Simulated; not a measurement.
# AlAs: what strain does to the gap

AlAs in the cubic space group F4̄3m, with a = 5.727 Å. The plane perpendicular to [001] was stretched or squeezed and the cell left free along [001], as in a thin film on a substrate; bands by Quantum ESPRESSO with PBE. The gap is that between the band edges, searched over the whole zone.

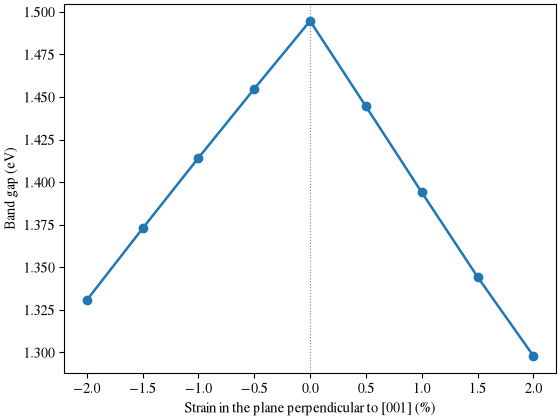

Strain of either sign narrows the gap from its 1.49 eV at rest: compression by 80 meV per percent, stretching by 100 meV per percent, taken from the steps next to rest. Band edges that are degenerate in the cubic crystal split under strain of either sign, which is why the gap has a peak at rest. The gap itself is probably too small, as PBE gaps mostly are. The runs have no spin–orbit coupling.

Unless a measurement is named, the values are calculated.

Measured cost of this study's runs, whether or not they are used above (Quantum ESPRESSO's pw.x, PBE, AlAs, 2 atoms, cutoff 84 Ry), all on 4 MPI ranks of Arm Neoverse V2, shared host:

| run | k-mesh | dense mesh | runs | wall time |
| --- | --- | --- | --- | --- |
| SCF | 6×6×6 | – | 20 | 3.6 to 8.2 s each |
| cell relaxation | 6×6×6 | – | 1 | 18 s |
| states at fixed density | 12×12×12 | 12×12×12 | 9 | 28 to 30 s each |
| bands at fixed density | – | – | 36 | 3.7 to 53 s each |

Each time is that of one step. Some steps read the files of earlier runs, which need not all be listed here.

[This study's Quantum ESPRESSO runs used version 7.5.]
